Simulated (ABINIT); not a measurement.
**AlAs (F-43m): making up for missing bands**

Aim: few bands, with and without a completion of the sum over empty states, for AlAs (F-43m).

Program: ABINIT 10.8.3. Level of theory: PBE and many-body steps on it, plane waves. Results are calculated unless marked as measured.

## Step 1: The starting structure

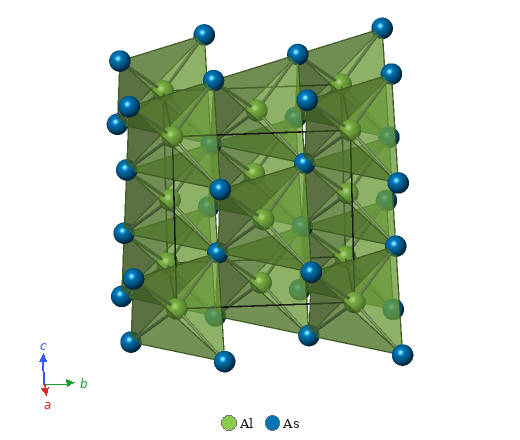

The starting structure, seen slightly off an axis (aluminium green, arsenic blue). This picture shows the conventional cell, with its axes. Some periodic images of atoms are drawn too.

The cell and positions come from the Crystallography Open Database and are kept as given unless a step says otherwise.

## Step 2: Empty states on the mesh, 4×4×4 mesh, 156 bands

This step: ABINIT 10.8.3; DFT, PBE, plane waves, norm-conserving pseudopotentials.

The sums over transitions need many empty states on a uniform mesh; this step solves for them.

The input, run.abi:

```
acell 3*1.0 Angstrom
rprim 
  0.000000000000 2.830400000000 2.830400000000
  2.830400000000 0.000000000000 2.830400000000
  2.830400000000 2.830400000000 -0.000000000000
ntypat 2
znucl 13 33
natom 2
typat 1 2
xred 
  0.000000000000 0.000000000000 0.000000000000
  0.250000000000 0.250000000000 0.250000000000
pp_dirpath "pseudos"
pseudos "Al.upf, As.upf"
ecut 44
ngkpt 4 4 4
nshiftk 1
shiftk 0 0 0
kptopt 1
chksymbreak 0
irdden 1
istwfk *1
nband 156
prtvol 0
optdriver 6
gwr_task "HDIAGO"
paral_kgb 0
occopt 1
indata_prefix "in"
outdata_prefix "out"
tmpdata_prefix "tmp"
```

On the command line:

```bash
$ OMP_NUM_THREADS=1 mpirun -n 8 abinit run.abi > log
```

What it wrote:

```text
.Version 10.8.3 of ABINIT. v10.8.2 released Aug 2026.

 Symmetries : space group F-4 3 m (#216); Bravais cF (face-center cubic)
[... echo of the input left out ...]
== DATASET  1 ==================================================================
-   mpi_nproc: 8, omp_nthreads: 1 (-1 if OMP is not activated)

--- !DatasetInfo
iteration_state: {dtset: 1, }
dimensions: {natom: 2, nkpt: 8, mband: 156, nsppol: 1, nspinor: 1, nspden: 1, mpw: 4314, }
cutoff_energies: {ecut:  44.0, pawecutdg:  -1.0, }
[...]
Indirect band gap semiconductor
 Fundamental gap:     1.436 (eV)
   VBM:     4.434 (eV) at k: [ 0.0000E+00,  0.0000E+00,  0.0000E+00]
   CBM:     5.870 (eV) at k: [ 5.0000E-01,  5.0000E-01,  0.0000E+00]
 Direct gap:         2.044 (eV) at k: [ 0.0000E+00,  0.0000E+00,  0.0000E+00]

== END DATASET(S) ==============================================================
================================================================================

 -outvars: echo values of variables after computation  --------
           etotal      0.0000000000E+00
            nband         156
             nkpt           8
          spgroup         216
 [... the other variables as echoed above ...]

 Calculation completed.
```

Elapsed: 1.8 min, on 8 MPI ranks of Arm Neoverse N1, shared host; peak memory 8.2 GiB; 15 min of CPU time.

This step gave:

```
gap                                                           : 1.436 eV
k of the valence top                                          : 0, 0, 0
k of the conduction bottom                                    : 0.5, 0.5, 0
least direct gap                                              : 2.044 eV
k points computed                                             : 8
lowest point of the top converged band, above the valence top : 108.3176 eV
```

On this mesh the gap is 1.436 eV.

The density comes from a self-consistent run that is not shown.

## Step 3: Screening, 4×4×4 mesh, 148 bands, screening to 190.5 eV

The RPA dielectric matrix is built and inverted for each q.

This step: RPA screening on PBE, plane waves, norm-conserving pseudopotentials.

run.abi, as its differences from that of step 2:

```diff
@@ -20,10 +20,11 @@
 chksymbreak 0
-irdden 1
 istwfk *1
-nband 156
-prtvol 0
-optdriver 6
-gwr_task "HDIAGO"
-paral_kgb 0
 occopt 1
+irdwfk 1
+optdriver 3
+nband 148
+ecuteps 7
+inclvkb 2
+awtr 1
+symchi 1
 indata_prefix "in"
```

What it wrote:

```text
.Version 10.8.3 of ABINIT. v10.8.2 released Aug 2026.

 Symmetries : space group F-4 3 m (#216); Bravais cF (face-center cubic)
[... echo of the input left out ...]
== DATASET  1 ==================================================================
-   mpi_nproc: 8, omp_nthreads: 1 (-1 if OMP is not activated)

--- !DatasetInfo
iteration_state: {dtset: 1, }
dimensions: {natom: 2, nkpt: 8, mband: 148, nsppol: 1, nspinor: 1, nspden: 1, mpw: 4314, }
cutoff_energies: {ecut:  44.0, pawecutdg:  -1.0, }
electrons: {nelect:   2.60000000E+01, charge:   0.00000000E+00, occopt:   1.00000000E+00, tsmear:   1.00000000E-02, }

 SCREENING: Calculation of the susceptibility and dielectric matrices

 Based on a program developped by R.W. Godby, V. Olevano, G. Onida, and L. Reining.
 Incorporated in ABINIT by V. Olevano, G.-M. Rignanese, and M. Torrent.
.Using double precision arithmetic ; gwpc =  8

[... cell and pseudopotentials left out ...]
--------------------------------------------------------------------------------

 ==== K-mesh for the wavefunctions ====
 Number of points in the irreducible wedge :     8
[... list of points left out ...]
 Together with 24 symmetry operations and time-reversal symmetry
 yields    64 points in the full Brillouin Zone.

 ==== Q-mesh for the screening function ====
 Number of points in the irreducible wedge :     8
[... list of points left out ...]
 Together with 24 symmetry operations and time-reversal symmetry
 yields    64 points in the full Brillouin Zone.

 setmesh: FFT mesh size selected  =    32x   32x   32
          total number of points  =        32768

 vcoul_init : cutoff-mode = AUXILIARY_FUNCTION
 q-points for optical limit:   1
     1)      0.000010    0.000020    0.000030

- screening: taking advantage of time-reversal symmetry
- Maximum band index for partially occupied states nbvw = 13
- Remaining bands to be divided among processors   nbcw = 135
- Number of bands treated by each node ~16

 Number of electrons calculated from density =   26.0000; Expected =   26.0000
 average of density, n =  0.084958
 r_s =    1.4111
 omega_plasma =   28.1162 [eV]

 calculating chi0 at frequencies [eV] :
  1    0.000000E+00    0.000000E+00
  2    0.000000E+00    2.811624E+01

--------------------------------------------------------------------------------
  q-point number  1        q = ( 0.000000, 0.000000, 0.000000) [r.l.u.]
--------------------------------------------------------------------------------
[... chi0 elements left out ...]
 For q-point:  0.000010 0.000020 0.000030
  dielectric constant =  14.2193
  dielectric constant without local fields =  15.9582

  Average fulfillment of the sum rule on Im[epsilon] for q-point    1 :     49.04  [%]
[... wings left out ...]
  q-point number  2        q = ( 0.250000, 0.000000, 0.000000) [r.l.u.]
--------------------------------------------------------------------------------
[... chi0 elements left out ...]
  Average fulfillment of the sum rule on Im[epsilon] for q-point    2 :     54.53  [%]

 [... 6 further q-points ...]
```

Wall time 83 s (8 MPI ranks); peak memory 1.8 GiB.

Numbers from this step:

| Quantity | Value |
| --- | --- |
| ε∞ with local fields, on this mesh, along the program's q direction | 14.22 |
| the same without local fields | 15.96 |
| plasma frequency | 28.12 eV |
| plane waves in the screening matrix | 283 |

Local fields lower ε∞ by 11 %. On a Γ-centred mesh this coarse the value itself is usually too large, while a short band sum pulls it down.

## Step 4: 148 bands

The self-energy is evaluated for the states that the input lists, and the levels follow from it, in one-shot runs by the linearised quasiparticle equation.

This step: G0W0 on PBE, plane waves, norm-conserving pseudopotentials.

run.abi, as its differences from that of step 3:

```diff
@@ -23,8 +23,17 @@
 irdwfk 1
-optdriver 3
+optdriver 4
 nband 148
+gwcalctyp 0
+ecutsigx 44
+symsigma 1
+nkptgw 2
+kptgw 
+  0.0000000000 0.0000000000 0.0000000000
+  0.5000000000 0.5000000000 0.0000000000
+bdgw 
+  11 17
+  12 15
 ecuteps 7
-inclvkb 2
-awtr 1
-symchi 1
+irdscr 1
+ppmodel 1
 indata_prefix "in"
```

What it wrote:

```text
.Version 10.8.3 of ABINIT. v10.8.2 released Aug 2026.

 Symmetries : space group F-4 3 m (#216); Bravais cF (face-center cubic)
[... echo of the input left out ...]
== DATASET  1 ==================================================================
-   mpi_nproc: 8, omp_nthreads: 1 (-1 if OMP is not activated)

--- !DatasetInfo
iteration_state: {dtset: 1, }
dimensions: {natom: 2, nkpt: 8, mband: 148, nsppol: 1, nspinor: 1, nspden: 1, mpw: 4314, }
cutoff_energies: {ecut:  44.0, pawecutdg:  -1.0, }
electrons: {nelect:   2.60000000E+01, charge:   0.00000000E+00, occopt:   1.00000000E+00, tsmear:   1.00000000E-02, }

 SIGMA: Calculation of the GW corrections

 Based on a program developped by R.W. Godby, V. Olevano, G. Onida, and L. Reining.
 Incorporated in ABINIT by V. Olevano, G.-M. Rignanese, and M. Torrent.
.Using double precision arithmetic ; gwpc =  8

[... cell and pseudopotentials left out ...]
--------------------------------------------------------------------------------

 ==== K-mesh for the wavefunctions ====
 Number of points in the irreducible wedge :     8
[... list of points left out ...]
 Together with 24 symmetry operations and time-reversal symmetry
 yields    64 points in the full Brillouin Zone.

 ==== Q-mesh for screening function ====
 Number of points in the irreducible wedge :     8
[... list of points left out ...]
 Together with 24 symmetry operations and time-reversal symmetry
 yields    64 points in the full Brillouin Zone.

 vcoul_init : cutoff-mode = AUXILIARY_FUNCTION
 q-points for optical limit:   1
     1)      0.000010    0.000020    0.000030
 setmesh: FFT mesh size selected  =    45x   45x   45
          total number of points  =        91125

 Number of electrons calculated from density =   26.0000; Expected =   26.0000
 average of density, n =  0.084958
 r_s =    1.4111
 omega_plasma =   28.1162 [eV]

 === KS Band Gaps ===
  >>>> For spin  1
   Minimum direct gap =   2.0442 [eV], located at k-point      :   0.0000  0.0000  0.0000
   Fundamental gap    =   1.4358 [eV], Top of valence bands at :   0.0000  0.0000  0.0000
                                       Bottom of conduction at :   0.5000  0.5000  0.0000
 SIGMA fundamental parameters:
 PLASMON POLE MODEL  1
 number of plane-waves for SigmaX                 4279
 number of plane-waves for SigmaC and W            283
 number of plane-waves for wavefunctions          4279
 number of bands                                   148
 number of independent spin polarizations            1
 number of spinorial components                      1
 number of k-points in IBZ                           8
 number of q-points in IBZ                           8
 number of symmetry operations                      24
 number of k-points in BZ                           64
 number of q-points in BZ                           64
 number of frequencies for dSigma/dE                 9
 frequency step for dSigma/dE [eV]                0.25
 number of omega for Sigma on real axis              0
 max omega for Sigma on real axis  [eV]           0.00
 zcut for avoiding poles [eV]                     0.10

 EPSILON^-1 parameters (SCR file):
 dimension of the eps^-1 matrix on file            283
 dimension of the eps^-1 matrix used               283
 number of plane-waves for wavefunctions          4279
 number of bands                                   148
 number of q-points in IBZ                           8
 number of frequencies                               2
 number of real frequencies                          1
 number of imag frequencies                          1

 matrix elements of self-energy operator (all in [eV])

 Perturbative Calculation

--- !SelfEnergy_ee
iteration_state: {dtset: 1, }
kpoint     : [   0.000,    0.000,    0.000, ]
spin       : 1
KS_gap     :    2.044
QP_gap     :    2.788
Delta_QP_KS:    0.744
data: !SigmaeeData |
     Band     E0 <VxcDFT>   SigX SigC(E0)      Z dSigC/dE  Sig(E)    E-E0       E
       11   4.434 -13.057 -14.997   1.174   0.786  -0.272 -13.660  -0.603   3.831
       12   4.434 -13.057 -14.997   1.174   0.786  -0.272 -13.660  -0.603   3.831
       13   4.434 -13.057 -14.997   1.174   0.786  -0.272 -13.660  -0.603   3.831
       14   6.478 -11.857  -7.665  -4.014   0.795  -0.258 -11.716   0.142   6.619
       15   8.727  -9.563  -5.073  -4.395   0.781  -0.280  -9.489   0.075   8.801
       16   8.727  -9.563  -5.073  -4.395   0.781  -0.280  -9.489   0.075   8.801
       17   8.727  -9.563  -5.073  -4.395   0.781  -0.280  -9.489   0.075   8.801

--- !SelfEnergy_ee
iteration_state: {dtset: 1, }
kpoint     : [   0.500,    0.500,    0.000, ]
spin       : 1
KS_gap     :    3.609
QP_gap     :    4.315
Delta_QP_KS:    0.706
data: !SigmaeeData |
     Band     E0 <VxcDFT>   SigX SigC(E0)      Z dSigC/dE  Sig(E)    E-E0       E
       12   2.260 -11.610 -14.419   1.765   0.765  -0.307 -12.409  -0.798   1.462
       13   2.260 -11.610 -14.419   1.765   0.765  -0.307 -12.409  -0.798   1.462
       14   5.870  -8.423  -4.736  -3.802   0.803  -0.246  -8.515  -0.093   5.777
       15   6.735  -9.140  -5.244  -3.856   0.801  -0.249  -9.109   0.031   6.766

== END DATASET(S) ==============================================================
================================================================================

 -outvars: echo values of variables after computation  --------
           etotal      0.0000000000E+00
            nband         148
             nkpt           8
          spgroup         216
 [... the other variables as echoed above ...]

 Calculation completed.
```

Elapsed: 20 s, on 8 MPI ranks; peak memory 1.7 GiB; 2.7 min of CPU time.

Numbers from this step:

```
G0W0 gap on the points computed              : 1.946 eV
starting gap on the mesh                     : 1.436 eV
k of the valence top                         : 0, 0, 0
k of the conduction bottom                   : 0.5, 0.5, 0
Z at the valence top                         : 0.786
Z at the conduction bottom                   : 0.803
least direct G0W0 gap on the computed points : 2.788 eV
```

The gap on the mesh goes from 1.44 eV to 1.95 eV, a correction of +0.51 eV.

## Step 5: Screening, 4×4×4 mesh, 25 bands, screening to 190.5 eV

This step: RPA screening on PBE, plane waves, norm-conserving pseudopotentials.

run.abi, as its differences from that of step 4:

```diff
@@ -23,17 +23,8 @@
 irdwfk 1
-optdriver 4
-nband 148
-gwcalctyp 0
-ecutsigx 44
-symsigma 1
-nkptgw 2
-kptgw 
-  0.0000000000 0.0000000000 0.0000000000
-  0.5000000000 0.5000000000 0.0000000000
-bdgw 
-  11 17
-  12 15
+optdriver 3
+nband 25
 ecuteps 7
-irdscr 1
-ppmodel 1
+inclvkb 2
+awtr 1
+symchi 1
 indata_prefix "in"
```

What it wrote:

```text
.Version 10.8.3 of ABINIT. v10.8.2 released Aug 2026.

 Symmetries : space group F-4 3 m (#216); Bravais cF (face-center cubic)
[... echo of the input left out ...]
== DATASET  1 ==================================================================
-   mpi_nproc: 8, omp_nthreads: 1 (-1 if OMP is not activated)

--- !DatasetInfo
iteration_state: {dtset: 1, }
dimensions: {natom: 2, nkpt: 8, mband: 25, nsppol: 1, nspinor: 1, nspden: 1, mpw: 4314, }
cutoff_energies: {ecut:  44.0, pawecutdg:  -1.0, }
electrons: {nelect:   2.60000000E+01, charge:   0.00000000E+00, occopt:   1.00000000E+00, tsmear:   1.00000000E-02, }

 SCREENING: Calculation of the susceptibility and dielectric matrices

 Based on a program developped by R.W. Godby, V. Olevano, G. Onida, and L. Reining.
 Incorporated in ABINIT by V. Olevano, G.-M. Rignanese, and M. Torrent.
.Using double precision arithmetic ; gwpc =  8

[... cell and pseudopotentials left out ...]
--------------------------------------------------------------------------------

 ==== K-mesh for the wavefunctions ====
 Number of points in the irreducible wedge :     8
[... list of points left out ...]
 Together with 24 symmetry operations and time-reversal symmetry
 yields    64 points in the full Brillouin Zone.

 ==== Q-mesh for the screening function ====
 Number of points in the irreducible wedge :     8
[... list of points left out ...]
 Together with 24 symmetry operations and time-reversal symmetry
 yields    64 points in the full Brillouin Zone.

 setmesh: FFT mesh size selected  =    32x   32x   32
          total number of points  =        32768

 vcoul_init : cutoff-mode = AUXILIARY_FUNCTION
 q-points for optical limit:   1
     1)      0.000010    0.000020    0.000030

- screening: taking advantage of time-reversal symmetry
- Maximum band index for partially occupied states nbvw = 13
- Remaining bands to be divided among processors   nbcw = 12
- Number of bands treated by each node ~1

 Number of electrons calculated from density =   26.0000; Expected =   26.0000
 average of density, n =  0.084958
 r_s =    1.4111
 omega_plasma =   28.1162 [eV]

 calculating chi0 at frequencies [eV] :
  1    0.000000E+00    0.000000E+00
  2    0.000000E+00    2.811624E+01

--------------------------------------------------------------------------------
  q-point number  1        q = ( 0.000000, 0.000000, 0.000000) [r.l.u.]
--------------------------------------------------------------------------------
[... chi0 elements left out ...]
 For q-point:  0.000010 0.000020 0.000030
  dielectric constant =  14.1147
  dielectric constant without local fields =  15.9233

  Average fulfillment of the sum rule on Im[epsilon] for q-point    1 :     12.33  [%]
[... wings left out ...]
  q-point number  2        q = ( 0.250000, 0.000000, 0.000000) [r.l.u.]
--------------------------------------------------------------------------------
[... chi0 elements left out ...]
  Average fulfillment of the sum rule on Im[epsilon] for q-point    2 :     26.01  [%]

 [... 6 further q-points ...]
```

It took 18 s on 8 MPI ranks; peak memory 1.2 GiB.

This step gave:

- ε∞ with local fields, on this mesh, along the program's q direction: 14.11
- the same without local fields: 15.92
- plasma frequency: 28.12 eV
- plane waves in the screening matrix: 283

[end of part 1 of 2]

[Paths, hosts, dates, memory and timing lines, banners, echoed tables and standing remarks are left out of the program output.]

[Logs are printed without paths, hosts, clocks, repeated set-up lines and the standing remarks that a program may print on its own settings, such as how far it seeks lower states.]

[Runs of the session that timed out or met a known fault of the program may be left out.]

[Hosts, paths, dates, database ids (printed as entryN), source tags and the programs' standing remarks are cut or masked in the printed files.]

[G0W0 gaps are taken among the corrected bands and points alone; a level outside them can change the order at an edge.]

[Where the unnamed code stands beside ABINIT at settings called matched, ABINIT's density can come from a denser mesh and the files from another edition; pairs whose starting gaps differed by over 0.03 eV were left out, so agreement reads better than it is.]
